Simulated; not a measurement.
## MoSeS (2H monolayer): the gap up the ladder of methods

Aim: the gap of MoSeS (2H monolayer) at several levels of theory on one structure, with the time that each takes.

Program: an electronic-structure code. Level of theory: density functionals, hybrids and G0W0, plane waves, PAW. Results are calculated unless marked as measured.

**The experiments to reproduce.**

- Gap 1.755 eV: optical gap, A-exciton transition energy from PL; photoluminescence; 77 K; monolayer (exfoliated MoSe2 monolayer thermally sulfurized at 800 C) on SiO2/Si (“Lifetime of Excitons in Janus Monolayer MoSSe Prepared from Exfoliated MoSe2”, 2021, arxiv:2112.11211).

## (1) The starting structure

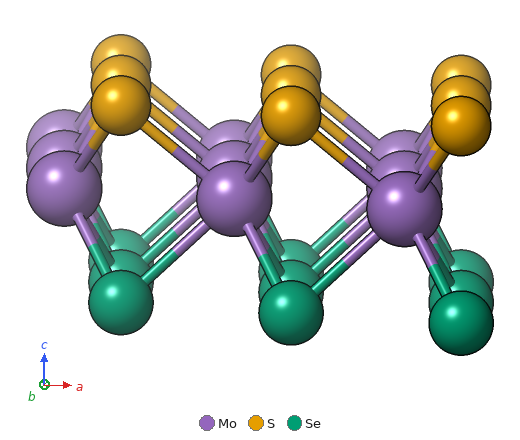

The starting structure, seen nearly edge on (molybdenum purple, sulfur orange, selenium teal). 3×3×1 cells are drawn.

The cell holds 3 atoms: 1 Mo, 1 S and 1 Se. Cell: a = 3.181 Å, b = 3.181 Å, c = 29.600 Å, α = 90.0°, β = 90.0°, γ = 120.0°. It derives from Mo1S1Se1. Vacuum lies along c.

Structure file:

```cif
data_structure
_symmetry_space_group_name_H-M 'P 1'
_symmetry_Int_Tables_number 1
_cell_length_a 3.1813
_cell_length_b 3.1813
_cell_length_c 29.6000
_cell_angle_alpha 90.000
_cell_angle_beta 90.000
_cell_angle_gamma 120.000
_cell_volume 259.43
loop_
_atom_site_label
_atom_site_type_symbol
_atom_site_fract_x
_atom_site_fract_y
_atom_site_fract_z
_atom_site_occupancy
Mo1 Mo 0.33333 0.66667 0.50289 1
S2 S 0.66667 0.33333 0.55420 1
Se3 Se 0.66667 0.33333 0.44580 1
```

The structure was relaxed with LDA. The runs that relaxed it are not among those shown. The Coulomb interaction is cut off across the vacuum.

The logs state that the PAW files were generated under PBE.

## (2) LDA on the 9×9×1 mesh

Levels along a band path and on the mesh show where this functional puts the band edges.

This step: DFT, LDA, plane waves, PAW; PAW set soft_1.

input.yaml

```yaml
crystal:
  lattice:
    - [3.1812611196, 0.0, 0.0]
    - [-1.5906305598, 2.7550529456, 0.0]
    - [0.0, 0.0, 29.6]
  atoms:
    - { symbol: Mo, position: [0.3333333333, 0.6666666667, 0.502891074] }
    - { symbol: S, position: [0.6666666667, 0.3333333333, 0.5542045158] }
    - { symbol: Se, position: [0.6666666667, 0.3333333333, 0.4457954842] }
  periodic: [true, true, false]
kpoints:
  mp_grid: { grid: [9, 9, 1] }
  band_path:
    path:
      - [0, 0, 0]
      - [0.5, 0, 0]
      - [0.3333333333333, 0.3333333333333, 0]
      - [0, 0, 0]
    npoints: 10
hamiltonian:
  xc: lda
  pseudopotentials: { kind: paw, paw: { folder: soft_1 }, xc_functional: pbe }
scf:
  occupations: { method: fermi_dirac, width: 0.02 }
  n_extra_bands: 5
output:
  eigenvalues: true
  forces: true
  stress: true
  write_density: true
  write_potential: true
  elf: true
  volumetric_format: npy
```

Run with:

```bash
> dft run input.yaml --threads 2 --pin off --max-ram 92160MiB --backend cuda --events-out ev --progress --plain --runs-dir out --devices 1 --max-vram 13GiB
```

Numbers of over 12 decimals in the logs are rounded to 6 here.

What it wrote:

```text
scf.n_extra_bands = 5 over 18 filled bands (N_el = 36.0): the run solves 23 bands
GPUs: using 1 of 1 available (devices: 1).
Engine: dft, x86_64-unknown-linux-gnu
Pseudopotentials: kind: paw
Pseudopotential: Mo, paw, valence charge 14, recommended cutoff 420 eV (normal), soft_1/Mo.paw
Pseudopotential: S, paw, valence charge 6, recommended cutoff 420 eV (normal), soft_1/S.paw
Pseudopotential: Se, paw, valence charge 16, recommended cutoff 420 eV (normal), soft_1/Se.paw
Functional definition: SPW92
  exchange = slater_x
  correlation = pw_c
device memory: the entry about to start is reckoned to put 1.8 GiB on a device that reports 40.7 GiB free (of which the cap on the GPU budget leaves the run 13.0 GiB)
GPU FFT provider: cuFFT
GPU libraries: cuBLAS 13.8.2, cuFFT 12.4.0, cuSOLVER 12.3.4
Crystal: 3 atoms, lattice volume = 259.430 Å³
Basis set: ecut = 420 eV, 5079 PW (Γ)
Bands: 23, of which v1, the nominal top of the filled ones, is band 18 counted from 1 (17 counted from 0)
Symmetry: 6 space group operations
Space group: P3m1 (ITA 156), of the structure as read, at distance tolerance 6.4e-5 Å
k-points: 12 of 81 (time reversal used)
Non-local potential: Mo, projectors of the file, l = 0: 3, l = 1: 2, l = 2: 2, l = 3: 1
Non-local potential: S, projectors of the file, l = 0: 2, l = 1: 2, l = 2: 1
Non-local potential: Se, projectors of the file, l = 0: 2, l = 1: 2, l = 2: 3, l = 3: 1
PAW form: soft (Blöchl's): semilocal exchange-correlation on the pseudo side does not see the compensation charge
PAW frozen core: Mo, regenerated for the run's functional, and the local potential with it (the file was generated under x = pbe(κ = 0.804, μ = 0.219515), c = pbe(β = 0.066725))
PAW frozen core: S, regenerated for the run's functional, and the local potential with it (the file was generated under x = pbe(κ = 0.804, μ = 0.219515), c = pbe(β = 0.066725))
PAW frozen core: Se, regenerated for the run's functional, and the local potential with it (the file was generated under x = pbe(κ = 0.804, μ = 0.219515), c = pbe(β = 0.066725))
PAW one-centre angular grid: Mo, 590 points (default); XC on 64 Gauss nodes
PAW one-centre angular grid: S, 110 points (default); XC on 64 Gauss nodes
PAW one-centre angular grid: Se, 590 points (default); XC on 64 Gauss nodes
Initial density: superposition of atomic densities (neutral atoms: chi_scale 0, normalization atom)
Initial wavefunctions: pseudopotential atomic-orbital guess
GPU buffer pool allocated for 115200 grid points (all kernels)
GPU transforms: local potential and band sums: pruned to the plane-wave sphere, on 24×24×200
Functional: x = slater, c = lda
SCF iter   1: F=—  HF=-11099.384918 eV  |F-HF|=—  |Δ(HF+E_count)|=         —  Δρ=3.61e-2  dr2=4.91e0  ethr=3.10e-3  ⟨swp⟩=18.6  Hψ=2633  notcnv=0
preconditioner: auto → Resta (q_TF=auto, 1.963 Å⁻¹)  ε∞=2.1  [insulator: Δε(μ)=1.837 eV  Ē_g=9.494 eV  σ=0.020 eV  W_gap=1.00  n_scr=18 (ndim 8)  ℏωp=9.8 eV  f_vac=0.757  D(μ)=0.00/eV (n_scr^D=0)  ε∞_Penn≈2.1  vacuum switching on, ρ_ref=6.5e-3 e/Å³]
SCF iter   2: F=—  HF=-11098.867391 eV  |F-HF|=—  |Δ(HF+E_count)|=   5.18e-1  Δρ=2.59e-2  dr2=5.61e0  ethr=3.10e-3  ⟨swp⟩=4.3  Hψ=830  notcnv=0  defer=12
SCF iter   3: F=—  HF=-11098.192027 eV  |F-HF|=—  |Δ(HF+E_count)|=   6.75e-1  Δρ=1.06e-2  dr2=3.18e-1  ethr=3.10e-3  ⟨swp⟩=5.0  Hψ=757  notcnv=0
SCF iter   4: F=—  HF=-11098.120931 eV  |F-HF|=—  |Δ(HF+E_count)|=   7.11e-2  Δρ=3.26e-3  dr2=4.13e-2  ethr=8.85e-4  ⟨swp⟩=3.2  Hψ=561  notcnv=0  defer=12
SCF iter   5: F=—  HF=-11098.126264 eV  |F-HF|=—  |Δ(HF+E_count)|=   5.33e-3  Δρ=2.29e-3  dr2=1.20e-1  ethr=1.15e-4  ⟨swp⟩=4.2  Hψ=606  notcnv=0  defer=12  recentre
SCF iter   6: F=—  HF=-11098.115958 eV  |F-HF|=—  |Δ(HF+E_count)|=   1.03e-2  Δρ=5.43e-4  dr2=9.06e-4  ethr=1.15e-4  ⟨swp⟩=3.5  Hψ=500  notcnv=0  defer=12
SCF iter   7: F=—  HF=-11098.116162 eV  |F-HF|=—  |Δ(HF+E_count)|=   2.04e-4  Δρ=3.07e-4  dr2=3.28e-4  ethr=2.52e-6  ⟨swp⟩=3.3  Hψ=642  notcnv=0  defer=12
SCF iter   8: F=—  HF=-11098.116110 eV  |F-HF|=—  |Δ(HF+E_count)|=   5.20e-5  Δρ=8.67e-5  dr2=1.28e-5  ethr=9.11e-7  ⟨swp⟩=3.6  Hψ=592  notcnv=0  defer=12
SCF iter   9: F=—  HF=-11098.116164 eV  |F-HF|=—  |Δ(HF+E_count)|=   5.33e-5  Δρ=1.06e-5  dr2=9.99e-7  ethr=3.56e-8  ⟨swp⟩=3.8  Hψ=603  notcnv=0  defer=12
SCF iter  10: F=-11098.116164 eV  HF=-11098.116164 eV  |F-HF|=5.37e-9  |Δ(HF+E_count)|=   6.22e-8  Δρ=2.53e-6  dr2=3.39e-8  ethr=2.78e-10  ⟨swp⟩=25.7  Hψ=3308  notcnv=0
SCF 1 converged in 10 iterations: F = -11098.116164 eV  dr2 = 3.39e-8
[...]
device memory: the entry about to start is reckoned to put 2.0 GiB on a device that reports 47.0 GiB free (of which the cap on the GPU budget leaves the run 13.0 GiB)
NSCF: frozen V_eff on 31 k-points, pencils in batches of 32, up to order 104
WARN: The output density's exchange-correlation potential varies sharply where the density is thin. Do not read a vacuum level from v_tot or v_xc, or from such a field of the output density. On a cell that repeats whose density bears no net charge and no dipole along the vacuum's axis use v_es (v_loc + v_h of the components); under efield.dipole_correction with no amplitude use v_es + v_field, which holds any externa [...]
SCF converged after 10 iterations
Free energy (F): -11098.116164 eV
Harris-Foulkes:  -11098.116164 eV  (|F-HF|=5.37e-9)
Internal energy: -11098.116164 eV  (E = F + TS)
E sigma→0 (E₀):  -11098.116164 eV
Fermi energy:    -5.008939 eV
--- Per-component energies (eV) ---
  E_band       = -1106.881929
  E_kinetic    = 642.975707
  E_local      = -82894.500379  (includes V_loc(G=0)·N_el)
  E_nonlocal   = -161.335684
  E_hartree    = 41034.119714
  E_xc         = -349.519169
  E_vxc        = -394.608941  (∫ρ·V_xc dr)
  E_paw        = -5722.575100  (= ΣΔE_a)
  E_vpaw       = -367.624133  (= ΣTr[D̂ρ^β])
  E_aug_tail   = -0.000324  (compensation charges beyond the density's cutoff)
  E_ewald      = 36349.875698
  E_core_change = 2.843373  (= ΣΔE_core)
  E_smearing   = -0.000000  (= −TS)
  E_closure    = 0.000000  (closes the sum)
  Σ components = -11098.116164   (vs F -11098.116164, Δ=0.00e0)
--- Forces (eV/Å), atoms counted from 1 ---
  atom   1  Mo     0.00000000     0.00000000     0.00169653
  atom   2  S      0.00000000    -0.00000000    -0.00155483
  atom   3  Se     0.00000000    -0.00000000    -0.00011300
  max |Σ_I F_I| component: 2.87e-5 eV/Å
--- 2D stress c σ (N/m, compression-positive) ---
        0.001358      -0.000000       0.000000
        0.000000       0.001358       0.000000
        0.000000       0.000000       0.000000
  P = ½ c Tr σ = 0.0014 N/m
--- Band table (eV; the first three rows and the last of 12) ---
  k-point 0: bands = [... 14 lower, -7.9108, -7.0346, -7.0346, -5.9822, -2.8571, -2.8571, -2.4854, -2.4854, ... 1 higher]
  k-point 1: bands = [... 14 lower, -8.2142, -7.2727, -6.9348, -6.0285, -3.2396, -3.0869, -2.7993, -2.5060, ... 1 higher]
  k-point 2: bands = [... 14 lower, -8.1841, -7.3737, -7.1875, -6.4322, -3.8826, -3.2588, -3.0314, -1.9948, ... 1 higher]
  k-point 11: bands = [... 14 lower, -9.3461, -8.8656, -8.0128, -5.8848, -4.1294, -3.0270, -2.3169, -0.8978, ... 1 higher]
```

Run time: 15 s. Hardware: 1 × NVIDIA H100 80GB HBM3 (shared by 6 runs) with 2 threads of AMD EPYC 7R13 (Zen 3), shared host; peak memory 0.99 GiB; 13 s of CPU time.

Numbers from this step:

```yaml
filled_bands: 18
gap: 1.755 eV
valence_top_at: K
conduction_bottom_at: K
least_direct_gap: 1.755 eV
cell_height: 29.60 Å
thickness_between_outer_atoms: 3.209 Å
ionisation_potential_top_face: 6.249 eV
electron_affinity_top_face: 4.494 eV
```

Over mesh and path the gap is 1.755 eV, direct, at k = (0.333, 0.333, 0.000). The program's warnings for this run: xc potential rough in thin density.

## (3) LDA+SOC on the 9×9×1 mesh

This run has two-component orbitals with spin-orbit coupling.

This step: DFT, LDA with spin-orbit coupling, plane waves, PAW; PAW set soft_1.

input.yaml

```yaml
crystal:
  lattice:
    - [3.1812611196, 0.0, 0.0]
    - [-1.5906305598, 2.7550529456, 0.0]
    - [0.0, 0.0, 29.6]
  atoms:
    - { symbol: Mo, position: [0.3333333333, 0.6666666667, 0.502891074] }
    - { symbol: S, position: [0.6666666667, 0.3333333333, 0.5542045158] }
    - { symbol: Se, position: [0.6666666667, 0.3333333333, 0.4457954842] }
  periodic: [true, true, false]
kpoints:
  mp_grid: { grid: [9, 9, 1] }
  band_path:
    path: [[0.0, 0.0, 0.0], [0.5, 0.0, 0.0], [0.3333333333, 0.3333333333, 0.0]]
    npoints: 1
hamiltonian:
  xc: lda
  pseudopotentials: { kind: paw_fr, paw: { folder: soft_1 }, xc_functional: pbe }
scf:
  occupations: { method: fixed }
  n_extra_bands: 10
magnetization:
  noncollinear: true
  spin_orbit: true
output:
  eigenvalues: true
  forces: true
  stress: true
```

What it wrote:

```text
[...]
GPUs: using 1 of 1 available (devices: 1).
[...]
non-collinear run that drives no moment, with spin-orbit: no starting moment large enough to seed its density (crystal.atoms[].spin), no starting occupations that ask for one, no magnetisation constraint and no magnetic field, so the semilocal B_xc is pinned to zero
[...]
GPU FFT provider: cuFFT
GPU libraries: cuBLAS 13.8.2, cuFFT 12.4.0, cuSOLVER 12.3.4
Crystal: 3 atoms, lattice volume = 259.430 Å³
Basis set: ecut = 420 eV, 5079 PW (Γ)
Bands: 46, of which v1, the nominal top of the filled ones, is band 36 counted from 1 (35 counted from 0)
Symmetry: 6 space group operations + 6 with time reversal
[...]
k-points: 12 of 81 (time reversal used)
Projection manifold: j_resolved (fully-relativistic pseudo-atomic orbitals)
[...]
Fermi energy:    -5.796230 eV
[...]
--- Forces (eV/Å), atoms counted from 1 ---
  atom   1  Mo     0.00000000     0.00000000     0.00541065
  atom   2  S      0.00000000    -0.00000000    -0.00065916
  atom   3  Se     0.00000000    -0.00000000    -0.00479909
  max |Σ_I F_I| component: 4.76e-5 eV/Å
--- 2D stress c σ (N/m, compression-positive) ---
        0.009257      -0.000000       0.000000
        0.000000       0.009257       0.000000
        0.000000       0.000000       0.000000
  P = ½ c Tr σ = 0.0093 N/m
--- Band table (eV; the first three rows and the last of 12) ---
  k-point 0: bands = [... 32 lower, -6.9643, -6.9643, -5.9719, -5.9719, -2.9190, -2.9190, -2.8104, -2.8104, ... 6 higher]
  k-point 1: bands = [... 32 lower, -6.9755, -6.8605, -6.0366, -6.0058, -3.2603, -3.2470, -3.0945, -3.0730, ... 6 higher]
  k-point 2: bands = [... 32 lower, -7.1775, -7.1202, -6.4368, -6.4169, -3.8907, -3.8687, -3.2645, -3.2583, ... 6 higher]
  k-point 11: bands = [... 32 lower, -8.0227, -8.0007, -5.9643, -5.7962, -4.1357, -4.1216, -3.0276, -3.0142, ... 6 higher]
[key lines of the parts left out:]
SCF converged after 11 iterations
Magnetization: |M| = 0.0000 μB,  M = (+0.0000, +0.0000, +0.0000) μB
Free energy (F): -11099.402084 eV
```

Wall time 11 s (1 × NVIDIA H100 80GB HBM3 (shared by 6 runs) with 2 threads); peak memory 1 GiB.

This step gave:

```
gap                             : 1.661 eV
valence top at                  : K
conduction bottom at            : K
least direct gap                : 1.661 eV
cell height                     : 29.60 Å
thickness between outer atoms   : 3.209 Å
ionisation potential (top face) : 6.162 eV
electron affinity (top face)    : 4.502 eV
```

Over mesh and listed points the gap is 1.661 eV, direct, at k = (0.333, 0.333, 0.000). LDA+SOC against LDA: 1.661 − 1.755 = −0.094 eV, with the same mesh, set of files (read in its fully relativistic form for the spin-orbit run) and cutoff, and both edges at the same k points. The spin-orbit run sees mesh and listed points alone, so its gap is an upper bound: the coupling can move an edge off these points, the more so as this crystal has no centre of inversion, and the change over the zone, its sign included where it is small, is not known.

## (4) HSE06 on the 9×9×1 mesh

HSE06 mixes in a quarter of exact exchange at short range.

This step: DFT, HSE06, plane waves, PAW; PAW set soft_1.

input.yaml, the sections that differ from step 3:

```yaml
hamiltonian:
  xc: hse06
  pseudopotentials: { kind: paw, paw: { folder: soft_1 } }
scf:
  occupations: { method: fixed }
  n_extra_bands: 5
output:
  eigenvalues: true
  write_density: true
  write_potential: true
  elf: true
  volumetric_format: npy
# crystal, kpoints: as in step 3
# magnetization: removed
```

What it wrote:

```text
[...]
GPUs: using 1 of 1 available (devices: 1).
[...]
davidson cushion auto → on  (no smearing: the cushion is to keep the highest requested band from converging to the state above it; pin scf.eigensolver.cushion to override)
[...]
GPU FFT provider: cuFFT
GPU libraries: cuBLAS 13.8.2, cuFFT 12.4.0, cuSOLVER 12.3.4
Crystal: 3 atoms, lattice volume = 259.430 Å³
Basis set: ecut = 420 eV, 5079 PW (Γ)
[...]
k-point 0: bands = [... 14 lower, -8.4078, -7.3580, -7.3580, -6.2043, -2.3038, -2.3038, -1.9204, -1.9204, ... 1 higher]
  k-point 1: bands = [... 14 lower, -8.7747, -7.6290, -7.3012, -6.2798, -2.7094, -2.5297, -2.2691, -1.9148, ... 1 higher]
  k-point 2: bands = [... 14 lower, -8.7001, -7.7941, -7.6215, -6.7447, -3.4121, -2.7866, -2.4315, -1.3302, ... 1 higher]
  k-point 11: bands = [... 14 lower, -10.0847, -9.4707, -8.6050, -6.0373, -3.7960, -2.4292, -1.7065, -0.0475, ... 1 higher]
  the weakly bound empty levels are not read free of the cell's end (exact_exchange)
[key lines of the parts left out:]
Free energy (F): -11333.505073 eV
Fermi energy:    -6.037276 eV
```

Run time: 23 s. Hardware: 1 × NVIDIA H100 80GB HBM3 (shared by 6 runs) with 2 threads; peak memory 1.6 GiB.

Numbers from this step:

```yaml
gap: 2.241 eV
valence_top_at: K
conduction_bottom_at: K
least_direct_gap: 2.241 eV
ionisation_potential_top_face: 6.434 eV
electron_affinity_top_face: 4.193 eV
exact_exchange_fraction: 0.25
```

Over mesh and listed points the gap is 2.241 eV, direct, at k = (0.333, 0.333, 0.000). HSE06 against LDA: 2.241 − 1.755 = +0.486 eV, with the same mesh, files and cutoff, and both edges at the same k points. The program's warnings for this run: xc potential rough in thin density.

[end of part 1 of 2]

[Paths, hosts, dates, memory and timing lines, banners, echoed tables and standing remarks are left out of the program output.]

[Logs are printed without paths, hosts, clocks, repeated set-up lines and the standing remarks that a program may print on its own settings, such as how far it seeks lower states.]

[Runs of the session that timed out or met a known fault of the program may be left out.]

[Cells called generated may have been cut or substituted from an entry of the Crystallography Open Database or the Materials Project.]

[Hosts, paths, dates, database ids (printed as entryN), source tags and the programs' standing remarks are cut or masked in the printed files.]
